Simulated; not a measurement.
# CHGe (sextet): correlated methods under varied settings

What do other methods and options give for CHGe (sextet) at this geometry, and how long do they take?

The runs use an electronic-structure code, Gaussian basis; the settings change from run to run.

21 further runs of the same task are left out: 9 that didn't finish, 12 set aside as unsound or not needed.

## 1. The system

The geometry is a PBE0/def2-TZVP stationary point (not a proven minimum) of the parent state, kept for this charge and spin. No spin-orbit coupling is included. The filled d shell of Ge may be among the frozen orbitals whatever the setting's name suggests; the logs give the count.

3 atoms, charge 0, spin multiplicity 6.

Atoms are counted from 1 here; the program's logs count them from 0.

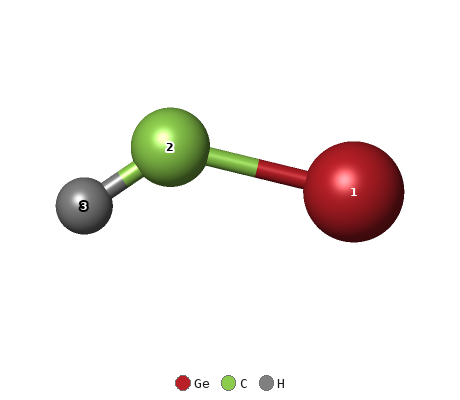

The geometry (germanium red, carbon green, hydrogen grey); atoms are numbered from 1 in the order of the file.

Coordinates:

```xyz
3

Ge    0.0000    0.0140    0.3105
C     0.0000   -0.1369   -1.6710
H     0.0000    0.6198   -2.4658
```

## 2. BCCD on ROHF/cc-pVDZ

File in.yaml:

```yaml
crystal:
  periodic: [false, false, false]
  atoms:
    - {symbol: Ge, position_ang: [0.000000, 0.014036, 0.310508]}
    - {symbol: C, position_ang: [0.000000, -0.136900, -1.670999]}
    - {symbol: H, position_ang: [0.000000, 0.619772, -2.465821]}
basis:
  gaussian: {orbitals: cc-pVDZ}
magnetization: {spin_polarized: false, initial_magnetization: 5}
correlation: {method: bccd, electrons: outside_noble_gas, diis_vectors: 2}
accuracy: high
scf: {omitted_lower_state_checks: [cluster_reference]}
```

Started as:

```
dft run in.yaml --threads 1 --pin off --events-out ev --progress --plain --max-ram 2393MiB
```

The log of the run:

```text
Functional definition: HF
  name "HF"
  cite "Fock, Z. Phys. 61, 126 (1930) doi:10.1007/BF01340294"
  parent pbe
  exchange = exact_x
  correlation = 0
these checks for a lower state are left out or cut short: cluster_reference
911 factors; integrals over basis functions are off by at most 4.4e-9 eV
mean field evaluation 1: about -57511.6362 eV, gradient 1.0e1 eV
mean field evaluation 2: about -57511.6423 eV, gradient 1.0e1 eV
mean field evaluation 4: about -57513.0457 eV, gradient 1.8e0 eV
mean field evaluation 8: about -57513.1521 eV, gradient 2.0e-1 eV
mean field -57513.15350521 eV, -2113.5694075008 hartree, gradient 5.4e-8 eV, S^2 8.750000; 0 other end points of the search recorded, 0 dependent functions left out
15 core orbitals not correlated: weight in the atoms' cores, before any rotation towards them, 0.999 or more for the frozen orbitals, at most 0.000 for the correlated occupied ones
reference -57513.15350521 eV, -2113.5694075008 hartree; 7, 2 occupied and 24, 29 virtual orbitals, 911 factors
second order -3.24448455 eV of doubles, -0.10627986 eV of singles
cycle   1  -3.87693643 eV  change   -5.2e-1 eV  update   5.5e-2
cycle   2  -4.05127434 eV  change   -1.7e-1 eV  update   2.5e-2
cycle   3  -4.06803166 eV  change   -1.7e-2 eV  update   1.2e-2
cycle   4  -4.06675777 eV  change    1.3e-3 eV  update   5.1e-3
cycle   5  -4.06731359 eV  change   -5.6e-4 eV  update   2.4e-3
cycle   6  -4.06693253 eV  change    3.8e-4 eV  update   1.1e-3
cycle   7  -4.06635332 eV  change    5.8e-4 eV  update   5.8e-4
cycle   8  -4.06609074 eV  change    2.6e-4 eV  update   2.9e-4
cycle   9  -4.06591368 eV  change    1.8e-4 eV  update   1.7e-4
cycle  10  -4.06582828 eV  change    8.5e-5 eV  update   9.7e-5
cycle  11  -4.06581119 eV  change    1.7e-5 eV  update   4.7e-5
cycle  12  -4.06580434 eV  change    6.8e-6 eV  update   3.3e-5
cycle  13  -4.06580674 eV  change   -2.4e-6 eV  update   1.8e-5
cycle  14  -4.06581440 eV  change   -7.7e-6 eV  update   1.1e-5
cycle  15  -4.06581877 eV  change   -4.4e-6 eV  update   5.6e-6
cycle  16  -4.06582094 eV  change   -2.2e-6 eV  update   2.7e-6
cycle  17  -4.06582161 eV  change   -6.7e-7 eV  update   1.6e-6
cycle  18  -4.06582187 eV  change   -2.6e-7 eV  update   1.0e-6
cycle  19  -4.06582174 eV  change    1.3e-7 eV  update   6.2e-7
cycle  20  -4.06582172 eV  change    2.0e-8 eV  update   3.1e-7
cycle  21  -4.06582162 eV  change    1.0e-7 eV  update   1.9e-7
cycle  22  -4.06582160 eV  change    2.3e-8 eV  update   1.1e-7
cycle  23  -4.06582161 eV  change   -6.4e-9 eV  update   7.5e-8
cycle  24  -4.06582161 eV  change   -7.2e-9 eV  update   4.6e-8
cycle  25  -4.06582162 eV  change   -3.8e-9 eV  update   3.1e-8
cycle  26  -4.06582162 eV  change   1.1e-10 eV  update   2.1e-8
cycle  27  -4.06582141 eV  change    2.1e-7 eV  update   7.2e-8
cycle  28  -4.06582137 eV  change    3.6e-8 eV  update   2.7e-8
cycle  29  -4.06582136 eV  change    8.6e-9 eV  update   1.0e-8
cycle  30  -4.06582136 eV  change    2.2e-9 eV  update   4.5e-9
cycle  31  -4.06582136 eV  change    1.5e-9 eV  update   2.0e-9
cycle  32  -4.06582136 eV  change   6.1e-11 eV  update  9.8e-10
Total energy: -57517.21932657 eV, -2113.7188236798 hartree
Checks for a lower state left out: cluster_reference
```

Wall time 2 s (1 thread of Arm Neoverse V2, shared host).

From the report: correlation -4.0658 eV; largest double amplitude 0.05.

## 3. HF/def2-SVP

File in.yaml:

```yaml
crystal:
  periodic: [false, false, false]
  atoms:
    - {symbol: Ge, position_ang: [0.000000, 0.014036, 0.310508]}
    - {symbol: C, position_ang: [0.000000, -0.136900, -1.670999]}
    - {symbol: H, position_ang: [0.000000, 0.619772, -2.465821]}
basis:
  gaussian: {orbitals: def2-SVP}
magnetization: {spin_polarized: false, initial_magnetization: 5}
hamiltonian: {xc: hf}
output: {orbitals: {seedname: orbitals}}
```

The command is unchanged.

The log of the run:

```text
Functional definition: HF
  name "HF"
  cite "Fock, Z. Phys. 61, 126 (1930) doi:10.1007/BF01340294"
  parent pbe
  exchange = exact_x
  correlation = 0
514 factors; integrals over basis functions are off by at most 5.0e-4 eV
mean field evaluation 1: about -57504.4503 eV, gradient 1.0e1 eV
mean field evaluation 2: about -57504.4525 eV, gradient 1.0e1 eV
mean field evaluation 4: about -57505.8543 eV, gradient 1.8e0 eV
mean field evaluation 8: about -57505.9499 eV, gradient 2.9e-1 eV
mean field -57505.95251167 eV, -2113.3047758694 hartree, gradient 3.1e-5 eV, S^2 8.750000; 0 other end points of the search recorded, 0 dependent functions left out
reference -57505.95251167 eV, -2113.3047758694 hartree; 22, 17 occupied and 29, 34 virtual orbitals, 514 factors
Total energy: -57505.95251167 eV, -2113.3047758694 hartree
```

Wall time 0.39 s (1 thread of Arm Neoverse V2, shared host).

## 4. BCCD(T) on ROHF/def2-SVPD

in.yaml, as its differences from that of step 3:

```diff
@@ -7,5 +7,5 @@
 basis:
-  gaussian: {orbitals: def2-SVP}
+  gaussian: {orbitals: def2-SVPD}
 magnetization: {spin_polarized: false, initial_magnetization: 5}
-hamiltonian: {xc: hf}
-output: {orbitals: {seedname: orbitals}}
+correlation: {method: bccd_t, electrons: outside_noble_gas}
+scf: {omitted_lower_state_checks: [cluster_reference]}
```

Same command.

The log of the run:

```text
Functional definition: HF
  name "HF"
  cite "Fock, Z. Phys. 61, 126 (1930) doi:10.1007/BF01340294"
  parent pbe
  exchange = exact_x
  correlation = 0
these checks for a lower state are left out or cut short: cluster_reference
653 factors; integrals over basis functions are off by at most 1.0e-3 eV
mean field evaluation 1: about -57504.3695 eV, gradient 1.1e1 eV
mean field evaluation 2: about -57504.3810 eV, gradient 1.1e1 eV
mean field evaluation 4: about -57505.8959 eV, gradient 2.0e0 eV
mean field evaluation 8: about -57506.0021 eV, gradient 6.0e-1 eV
mean field evaluation 16: about -57506.0146 eV, gradient 1.5e-6 eV
mean field -57506.01457816 eV, -2113.3070567705 hartree, gradient 1.5e-6 eV, S^2 8.750000; 0 other end points of the search recorded, 0 dependent functions left out
15 core orbitals not correlated: weight in the atoms' cores, before any rotation towards them, 0.999 or more for the frozen orbitals, at most 0.000 for the correlated occupied ones
reference -57506.01457816 eV, -2113.3070567705 hartree; 7, 2 occupied and 44, 49 virtual orbitals, 653 factors
second order -3.37633111 eV of doubles, -0.10810691 eV of singles
cycle   1  -4.00210921 eV  change   -5.1e-1 eV  update   5.8e-2
cycle   2  -4.17979482 eV  change   -1.8e-1 eV  update   2.7e-2
cycle   3  -4.19571495 eV  change   -1.6e-2 eV  update   1.3e-2
cycle   4  -4.19383004 eV  change    1.9e-3 eV  update   5.6e-3
cycle   5  -4.19452080 eV  change   -6.9e-4 eV  update   2.6e-3
cycle   6  -4.19394903 eV  change    5.7e-4 eV  update   9.2e-4
cycle   7  -4.19400606 eV  change   -5.7e-5 eV  update   3.7e-4
cycle   8  -4.19388910 eV  change    1.2e-4 eV  update   1.4e-4
cycle   9  -4.19383844 eV  change    5.1e-5 eV  update   4.9e-5
cycle  10  -4.19384871 eV  change   -1.0e-5 eV  update   2.2e-5
cycle  11  -4.19384795 eV  change    7.6e-7 eV  update   1.1e-5
perturbative correction -0.12550161 eV, -0.0046120993 hartree
Total energy: -57510.33392772 eV, -2113.4657899394 hartree
Checks for a lower state left out: cluster_reference
```

Run time: 1.8 s. Hardware: 1 thread of Arm Neoverse V2, shared host.

From the report: correlation -4.3193 eV; largest double amplitude 0.03.

## 5. MRCISD+Q(relaxed)(7,6)/cc-pVDZ

File in.yaml:

```yaml
crystal:
  periodic: [false, false, false]
  atoms:
    - {symbol: Ge, position_ang: [0.000000, 0.014036, 0.310508]}
    - {symbol: C, position_ang: [0.000000, -0.136900, -1.670999]}
    - {symbol: H, position_ang: [0.000000, 0.619772, -2.465821]}
basis:
  gaussian: {orbitals: cc-pVDZ}
magnetization: {spin_polarized: false, initial_magnetization: 5}
correlation: {method: fic_mrcisd_q_relaxed, electrons: outside_noble_gas, active_space: {window: {electrons: 7, orbitals: 6}}}
```

Same command.

The log of the run:

```text
Functional definition: HF
  name "HF"
  cite "Fock, Z. Phys. 61, 126 (1930) doi:10.1007/BF01340294"
  parent pbe
  exchange = exact_x
  correlation = 0
506 factors; integrals over basis functions are off by at most 6.6e-4 eV
mean field evaluation 1: about -57511.6395 eV, gradient 1.0e1 eV
mean field evaluation 2: about -57511.6426 eV, gradient 1.0e1 eV
mean field evaluation 4: about -57513.0463 eV, gradient 1.8e0 eV
mean field evaluation 8: about -57513.1520 eV, gradient 2.0e-1 eV
mean field -57513.15341108 eV, -2113.5694040416 hartree, gradient 9.2e-6 eV, S^2 8.750000; 0 other end points of the search recorded, 0 dependent functions left out
reference -57513.15341108 eV, -2113.5694040416 hartree; 22, 17 occupied and 24, 29 virtual orbitals, 506 factors
state -57513.15341108 eV, -2113.5694040416 hartree
contracted CI cycle   1: correlation 0.00000000 eV, 0.0000000000 hartree, residual 1.53e1 eV
contracted CI cycle   2: correlation -3.73413045 eV, -0.1372267629 hartree, residual 2.33e0 eV
contracted CI cycle   3: correlation -3.85455560 eV, -0.1416523056 hartree, residual 7.35e-1 eV
contracted CI cycle   4: correlation -3.86597524 eV, -0.1420719695 hartree, residual 2.39e-1 eV
contracted CI cycle   5: correlation -3.86746023 eV, -0.1421265421 hartree, residual 8.00e-2 eV
contracted CI cycle   6: correlation -3.86763598 eV, -0.1421330006 hartree, residual 3.02e-2 eV
contracted CI cycle   7: correlation -3.86765876 eV, -0.1421338378 hartree, residual 1.22e-2 eV
contracted CI cycle   8: correlation -3.86766242 eV, -0.1421339722 hartree, residual 4.11e-3 eV
contracted CI cycle   9: correlation -3.86766280 eV, -0.1421339862 hartree, residual 1.33e-3 eV
state -57513.15341108 eV, -2113.5694040416 hartree; corrected -57517.32953258 eV, -2113.7228736762 hartree
WARN: 1 active orbitals are nearly empty or full. The corrections depend on them more than the energy does, and are more stable in an active space without them
Total energy: -57517.32953258 eV, -2113.7228736762 hartree
```

It took 1.9 s on 1 thread of Arm Neoverse V2, shared host.

From the report: 4 determinants; active occupations 2.00, 1.00, 1.00, 1.00, 1.00, 1.00. The report marks this result as in doubt.

## 6. NEVPT4(SD)(7,7)/cc-pVDZ

in.yaml, as its differences from that of step 5:

```diff
@@ -9,2 +9,3 @@
 magnetization: {spin_polarized: false, initial_magnetization: 5}
-correlation: {method: fic_mrcisd_q_relaxed, electrons: outside_noble_gas, active_space: {window: {electrons: 7, orbitals: 6}}}
+correlation: {method: fic_nevpt4_sd, electrons: outside_noble_gas, active_space: {window: {electrons: 7, orbitals: 7}, states: [{multiplicity: 6, weights: [1, 1, 0.5, 1]}], root: 3}}
+scf: {lower_state_search: light}
```

The command is unchanged.

The log of the run:

```text
Functional definition: HF
  name "HF"
  cite "Fock, Z. Phys. 61, 126 (1930) doi:10.1007/BF01340294"
  parent pbe
  exchange = exact_x
  correlation = 0
870 factors; integrals over basis functions are off by at most 1.5e-7 eV
mean field evaluation 1: about -57511.6048 eV, gradient 1.0e1 eV
mean field evaluation 2: about -57511.6424 eV, gradient 1.0e1 eV
mean field evaluation 4: about -57513.0415 eV, gradient 1.9e0 eV
mean field evaluation 8: about -57513.1410 eV, gradient 5.4e-1 eV
mean field evaluation 16: about -57513.1535 eV, gradient 2.9e-6 eV
mean field -57513.15350505 eV, -2113.5694074951 hartree, gradient 2.9e-6 eV, S^2 8.750000; 0 other end points of the search recorded, 0 dependent functions left out
reference -57513.15350505 eV, -2113.5694074951 hartree; 22, 17 occupied and 24, 29 virtual orbitals, 870 factors
state -57513.33987293 eV, -2113.5762563882 hartree
state -57509.61657819 eV, -2113.4394278301 hartree
state -57509.15797104 eV, -2113.4225743284 hartree
state -57508.32724582 eV, -2113.3920457395 hartree
state -57513.33987293 eV, -2113.5762563882 hartree; corrected -57517.26976394 eV, -2113.7206772189 hartree
state -57509.61657819 eV, -2113.4394278301 hartree; corrected -57513.60113228 eV, -2113.5858574925 hartree
state -57509.15797104 eV, -2113.4225743284 hartree; corrected -57513.21437900 eV, -2113.5716445712 hartree
state -57508.32724582 eV, -2113.3920457395 hartree; corrected -57512.30563820 eV, -2113.5382489630 hartree
Total energy: -57512.30563820 eV, -2113.5382489630 hartree
```

It took 2.5 s on 1 thread of Arm Neoverse V2, shared host.

From the report: 29 determinants; active occupations (of the averaged states) 1.73, 1.20, 1.00, 0.98, 0.87, 0.73, 0.49.

[end of part 1 of 2]
